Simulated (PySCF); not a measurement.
# resorcinol (C₆H₆O₂): NMR shifts and electronic excitations in gas and solvents, part 2 of 2

PySCF 2.14.0. Atoms count from 0. The steps go on from the part before.

### Step 5. Ultraviolet spectrum: wB97X-D/def2-SVPD

What the job is given:

```
{"job": {"kind": "uv", "xc": "wB97X-D", "basis": "def2-SVPD", "dynamic": true, "nstates": 6, "ntriplets": 0}, "charge": 0, "multiplicity": 1}
O     -2.218557    -1.457486    -0.305606
C     -1.149890    -0.648469    -0.154928
C     -1.270637     0.746737    -0.110656
C     -0.126141     1.522306     0.047190
C      1.130663     0.935984     0.162431
C      1.240282    -0.459984     0.116693
O      2.428052    -1.090881     0.221245
C      0.102745    -1.251744    -0.041209
H     -3.014476    -0.918854    -0.362278
H     -2.254270     1.216173    -0.200388
H     -0.215789     2.610726     0.081346
H      2.024527     1.553768     0.286266
H      3.124096    -0.434225     0.327180
H      0.192602    -2.337839    -0.074766
```

Level: TDDFT wB97X-D/def2-SVPD, vertical, gas phase, core orbitals frozen in the response.

Standard output:

```text
coarse grid: 12408 points
cycle   1  E = -382.1292697451  dE =  1.747e+00  |g| = 7.455e-01  |ddm| = 9.200e+00
cycle   2  E = -382.1326753724  dE = -3.406e-03  |g| = 7.943e-01  |ddm| = 2.534e+00
cycle   3  E = -382.2404952543  dE = -1.078e-01  |g| = 8.542e-02  |ddm| = 1.503e+00
cycle   4  E = -382.2419180808  dE = -1.423e-03  |g| = 3.054e-02  |ddm| = 2.807e-01
cycle   5  E = -382.2421480230  dE = -2.299e-04  |g| = 6.850e-03  |ddm| = 1.618e-01
cycle   6  E = -382.2421593571  dE = -1.133e-05  |g| = 2.420e-03  |ddm| = 3.930e-02
cycle   7  E = -382.2421609499  dE = -1.593e-06  |g| = 5.569e-04  |ddm| = 9.370e-03
final grid: 121896 points
cycle   8  E = -382.3090414811  dE = -8.624e-05  |g| = 3.868e-03  |ddm| = 2.022e-01
cycle   9  E = -382.3090437215  dE = -2.240e-06  |g| = 3.399e-03  |ddm| = 2.889e-02
cycle  10  E = -382.3090457705  dE = -2.049e-06  |g| = 6.195e-04  |ddm| = 6.346e-03
cycle  11  E = -382.3090458811  dE = -1.106e-07  |g| = 3.330e-04  |ddm| = 4.215e-03
cycle  12  E = -382.3090459097  dE = -2.867e-08  |g| = 3.978e-05  |ddm| = 1.118e-03
cycle  13  E = -382.3090459112  dE = -1.440e-09  |g| = 2.387e-05  |ddm| = 2.939e-04
cycle  14  E = -382.3090459114  dE = -2.284e-10  |g| = 7.534e-06  |ddm| = 1.564e-04
converged SCF energy = -382.3090459114

Static polarisability (au): isotropic 78.124, principal 47.319 86.533 100.519

Singlet excitations
state   eV       nm        f      main configurations
  1   5.1588    240.3   0.02371   H->L 0.73, H-1->L+1 0.26
  2   5.9084    209.8   0.00819   H->L+1 0.55, H-1->L 0.43
  3   6.2834    197.3   0.00001   H->L+2 0.89
  4   6.5570    189.1   0.00305   H->L+3 0.75, H-1->L+2 0.15
  5   6.5865    188.2   0.40123   H-1->L 0.54, H->L+1 0.41
  6   6.8668    180.6   0.69125   H-1->L+1 0.72, H->L 0.25
```

Wall time 81 s (1 thread of AMD EPYC, shared host); peak memory 0.95 GiB.

Frontier orbitals and where they lie:

| orbital | eV | atoms |
| --- | --- | --- |
| HOMO−3 | -11.74 | C3 11 %, C4 11 %, C2 11 % |
| HOMO−2 | -11.25 | C3 21 %, O6 16 %, O0 16 % |
| HOMO−1 | -8.68 | C7 32 %, C3 15 %, C5 11 % |
| HOMO | -8.19 | C4 22 %, C2 22 %, C1 12 % |
| LUMO | 1.55 | C3 26 %, C7 17 %, C4 12 % |
| LUMO+1 | 1.96 | C5 20 %, C1 20 %, C2 14 % |
| LUMO+2 | 2.10 | O0 17 %, O6 17 %, H8 11 % |

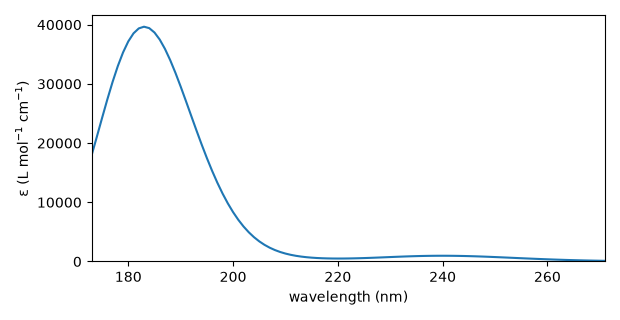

Absorption spectrum: each of the 6 states is a Gaussian band of 0.4 eV half-width at 1/e. Beyond the last state computed it falls off for lack of states.

Ground-state properties from the same run:

| property | computed | measured |
| --- | --- | --- |
| dipole moment (D) | 2.28 | 2.09 |
| polarisability (Å³) | 11.58 | – |
| HOMO–LUMO gap (eV) | 9.74 | – |
| −ε(HOMO) (eV) | 8.19 | – |
| C6 with itself (au) | 2368 | – |

Measured: unstated (gas or solution; conformer average); Muller, Mokrushina, Arlt, J. Chem. Eng. Data 57 (2012) 1231, supporting information.

### Step 6. Ultraviolet spectrum: wB97X-D/def2-SVPD in acetonitrile

The job, as its differences from that of step 5:

```diff
@@ -1,2 +1,2 @@
-{"job": {"kind": "uv", "xc": "wB97X-D", "basis": "def2-SVPD", "dynamic": true, "nstates": 6, "ntriplets": 0}, "charge": 0, "multiplicity": 1}
+{"job": {"kind": "uv", "xc": "wB97X-D", "basis": "def2-SVPD", "solvent": "acetonitrile", "nstates": 6, "ntriplets": 0}, "charge": 0, "multiplicity": 1}
 O     -2.218557    -1.457486    -0.305606
```

With the program's defaults for keys left out, this is: TDDFT wB97X-D/def2-SVPD, vertical, IEF-PCM acetonitrile (non-equilibrium linear response), core orbitals frozen in the response.

Standard output:

```text
coarse grid: 12408 points
cycle   1  E = -382.1523490251  dE =  1.724e+00  |g| = 7.236e-01  |ddm| = 9.189e+00
cycle   2  E = -382.1590367118  dE = -6.688e-03  |g| = 7.561e-01  |ddm| = 2.382e+00
cycle   3  E = -382.2563206058  dE = -9.728e-02  |g| = 7.616e-02  |ddm| = 1.382e+00
cycle   4  E = -382.2574829300  dE = -1.162e-03  |g| = 2.825e-02  |ddm| = 2.548e-01
cycle   5  E = -382.2576823480  dE = -1.994e-04  |g| = 6.211e-03  |ddm| = 1.741e-01
cycle   6  E = -382.2576929222  dE = -1.057e-05  |g| = 1.724e-03  |ddm| = 4.679e-02
cycle   7  E = -382.2576938416  dE = -9.194e-07  |g| = 5.537e-04  |ddm| = 1.024e-02
final grid: 121896 points
cycle   8  E = -382.3243155787  dE = -8.828e-05  |g| = 3.763e-03  |ddm| = 2.020e-01
cycle   9  E = -382.3243182315  dE = -2.653e-06  |g| = 3.111e-03  |ddm| = 3.067e-02
cycle  10  E = -382.3243199452  dE = -1.714e-06  |g| = 6.456e-04  |ddm| = 6.023e-03
cycle  11  E = -382.3243200794  dE = -1.343e-07  |g| = 3.064e-04  |ddm| = 4.205e-03
cycle  12  E = -382.3243201043  dE = -2.485e-08  |g| = 4.531e-05  |ddm| = 1.293e-03
cycle  13  E = -382.3243201059  dE = -1.566e-09  |g| = 2.321e-05  |ddm| = 3.448e-04
cycle  14  E = -382.3243201061  dE = -2.069e-10  |g| = 6.303e-06  |ddm| = 1.424e-04
converged SCF energy = -382.3243201061

Static polarisability (au): isotropic 109.082, principal 66.440 122.939 137.868

Singlet excitations
state   eV       nm        f      main configurations
  1   5.1393    241.2   0.04280   H->L 0.77, H-1->L+1 0.22
  2   5.8882    210.6   0.01485   H->L+1 0.58, H-1->L 0.41
  3   6.4799    191.3   0.51334   H-1->L 0.57, H->L+1 0.40
  4   6.5221    190.1   0.00015   H->L+2 0.87
  5   6.7343    184.1   0.79445   H-1->L+1 0.76, H->L 0.21
  6   6.9425    178.6   0.00192   H->L+3 0.49, H-1->L+2 0.39
```

Wall time 72 s (1 thread of AMD EPYC, shared host); peak memory 1 GiB.

In short: HOMO -8.20 eV, LUMO 1.52 eV; lowest singlet 5.14 eV.

### Step 7. TDDFT and polarisability: wB97X-D/def2-SVPD in chloroform

The job, as its differences from that of step 6:

```diff
@@ -1,2 +1,2 @@
-{"job": {"kind": "uv", "xc": "wB97X-D", "basis": "def2-SVPD", "solvent": "acetonitrile", "nstates": 6, "ntriplets": 0}, "charge": 0, "multiplicity": 1}
+{"job": {"kind": "uv", "xc": "wB97X-D", "basis": "def2-SVPD", "solvent": "chloroform", "nstates": 6, "ntriplets": 0}, "charge": 0, "multiplicity": 1}
 O     -2.218557    -1.457486    -0.305606
```

Method: TDDFT wB97X-D/def2-SVPD, vertical, IEF-PCM chloroform (non-equilibrium linear response), core orbitals frozen in the response.

Standard output:

```text
coarse grid: 12408 points
cycle   1  E = -382.1460674882  dE =  1.731e+00  |g| = 7.287e-01  |ddm| = 9.193e+00
cycle   2  E = -382.1521912626  dE = -6.124e-03  |g| = 7.643e-01  |ddm| = 2.380e+00
cycle   3  E = -382.2515953844  dE = -9.940e-02  |g| = 7.820e-02  |ddm| = 1.401e+00
cycle   4  E = -382.2528060909  dE = -1.211e-03  |g| = 2.852e-02  |ddm| = 2.601e-01
cycle   5  E = -382.2530075832  dE = -2.015e-04  |g| = 6.206e-03  |ddm| = 1.673e-01
cycle   6  E = -382.2530176846  dE = -1.010e-05  |g| = 1.810e-03  |ddm| = 4.218e-02
cycle   7  E = -382.2530186235  dE = -9.389e-07  |g| = 5.276e-04  |ddm| = 9.220e-03
final grid: 121896 points
cycle   8  E = -382.3197204852  dE = -8.782e-05  |g| = 3.786e-03  |ddm| = 2.018e-01
cycle   9  E = -382.3197230173  dE = -2.532e-06  |g| = 3.181e-03  |ddm| = 2.963e-02
cycle  10  E = -382.3197248005  dE = -1.783e-06  |g| = 6.326e-04  |ddm| = 5.958e-03
cycle  11  E = -382.3197249254  dE = -1.249e-07  |g| = 3.100e-04  |ddm| = 4.135e-03
cycle  12  E = -382.3197249505  dE = -2.514e-08  |g| = 4.282e-05  |ddm| = 1.210e-03
cycle  13  E = -382.3197249520  dE = -1.494e-09  |g| = 2.343e-05  |ddm| = 3.145e-04
cycle  14  E = -382.3197249522  dE = -2.151e-10  |g| = 6.577e-06  |ddm| = 1.446e-04
converged SCF energy = -382.3197249522

Static polarisability (au): isotropic 99.156, principal 59.054 111.486 126.929

Singlet excitations
state   eV       nm        f      main configurations
  1   5.1376    241.3   0.04406   H->L 0.77, H-1->L+1 0.22
  2   5.8739    211.1   0.01475   H->L+1 0.58, H-1->L 0.41
  3   6.4384    192.6   0.53481   H-1->L 0.57, H->L+1 0.40
  4   6.4867    191.1   0.00015   H->L+2 0.87
  5   6.6863    185.4   0.83118   H-1->L+1 0.76, H->L 0.21
  6   6.8557    180.8   0.00195   H->L+3 0.63, H-1->L+2 0.26
```

Run time: 66 s. Hardware: 1 thread of AMD EPYC, shared host; peak memory 1 GiB.

In short: HOMO -8.18 eV, LUMO 1.55 eV; lowest singlet 5.14 eV.

### Step 8. Comparing the runs: NMR shifts

Shifts (ppm) of some atoms, chosen among heavy atoms and hydrogens apart, means over like atoms, with basis size and wall time:

| run | C1 | C3 | C2 | C7 | H9 | H8 | O0 | functions | time |
| --- | --- | --- | --- | --- | --- | --- | --- | --- | --- |
| PBE0/pcSseg-1 in acetonitrile | 165.2 | 137.8 | 110.4 | 103.8 | 6.48 | 4.94 | 130.2 | 166 | 41 s |
| PBE0/pcSseg-1 in chloroform | 164.9 | 136.9 | 109.7 | 104.3 | 6.33 | 4.61 | 129.4 | 166 | 35 s |

The continuum's effect on the ground state:

| solvent | ε | polarisation energy (Eh) | μ (D) |
| --- | --- | --- | --- |
| chloroform | 4.71 | -0.0121 | 2.77 |
| acetonitrile | 35.69 | -0.0179 | 3.01 |

### Step 9. Side by side: electronic excitations

Excitations and ground-state properties, with basis size and wall time:

| run | lowest singlet (eV) | brightest (eV) | f | gap (eV) | α (Å³) | μ (D) | functions | time |
| --- | --- | --- | --- | --- | --- | --- | --- | --- |
| wB97X-D/def2-SVPD | 5.16 | 6.87 | 0.691 | 9.74 | 11.58 | 2.28 | 214 | 81 s |
| wB97X-D/def2-SVPD in acetonitrile | 5.14 | 6.73 | 0.794 | 9.72 | 16.16 | 3.15 | 214 | 72 s |
| wB97X-D/def2-SVPD in chloroform | 5.14 | 6.69 | 0.831 | 9.73 | 14.69 | 2.86 | 214 | 66 s |

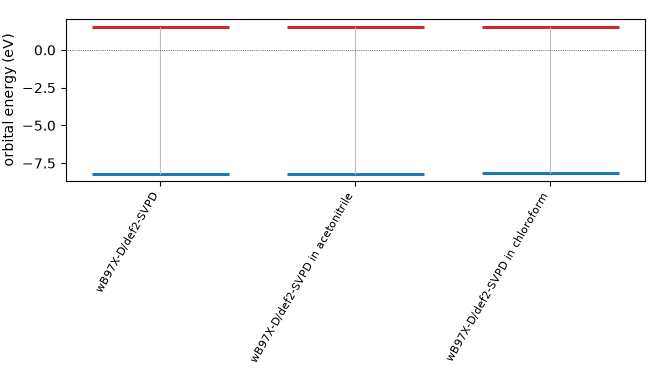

HOMO (blue) and LUMO (red) run by run.

The continuum's effect on the ground state:

| solvent | ε | polarisation energy (Eh) | μ (D) |
| --- | --- | --- | --- |
| chloroform | 4.71 | -0.0119 | 2.86 |
| acetonitrile | 35.69 | -0.0178 | 3.15 |

### Step 10. Results

The summary covers parts 1 to 2.

```
                                                                             quantity                           value
                                                                          point group                             C2v
                                                 rotational constants (main isotopes)            3.79, 1.84, 1.24 GHz
¹³C shifts against TMS (PBE0/pcSseg-1, acetonitrile, means over atoms taken as alike)  165.2, 137.8, 110.4, 103.8 ppm
 ¹H shifts against TMS (PBE0/pcSseg-1, acetonitrile, means over atoms taken as alike)      7.32, 6.49, 6.48, 4.94 ppm
¹⁷O shifts against H2O (PBE0/pcSseg-1, acetonitrile, means over atoms taken as alike)                       130.2 ppm
                                                   lowest singlet (wB97X-D/def2-SVPD)     5.16 eV (240 nm), f = 0.024
                                             brightest single state of those computed     state 6, 6.87 eV, f = 0.691
                                                             range of the shift of C3              136.9 to 137.8 ppm
                                                          range of the lowest singlet                 5.14 to 5.16 eV
```

The start of the PBE0/def2-SVP relaxation was shaken at random by about 0.01 Å, so part of the energy gained, and of the first lengths quoted, undoes that. Over 8 steps the energy fell by 0.173 eV; of the close pairs, C3–C4 changed most, 1.353 to 1.392 Å. At PBE0/pcSseg-1: Shielding is most anisotropic at C3 (span 235 ppm, paramagnetic term -207 ppm). The lowest singlet, at 5.16 eV, is HOMO→LUMO 0.73, HOMO−1→LUMO+1 0.26 and is weak; of the 6 states computed, the strongest absorption comes from state 6 at 6.87 eV (the last computed, so partners may be missing). The dipole moment, 2.28 D, compares with 2.09 D measured (one conformer here). Across the 2 runs the shift of C3 moves most, between 136.9 (PBE0/pcSseg-1 in chloroform) and 137.8 ppm (PBE0/pcSseg-1 in acetonitrile). Part of that comes from the computed reference. Each shift counts from a reference computed in the same medium, and that reference moves with the solvent too, so shifts and shieldings show the solvent's effect differently. The continuum holds electrostatics alone: no hydrogen bonds to the solvent, and the gas-phase geometry is kept. The lowest singlet runs from 5.14 eV (wB97X-D/def2-SVPD in chloroform) to 5.16 eV (wB97X-D/def2-SVPD), while the orbital gap spans 9.72 to 9.74 eV. The lowest state need not be the same one in every run.
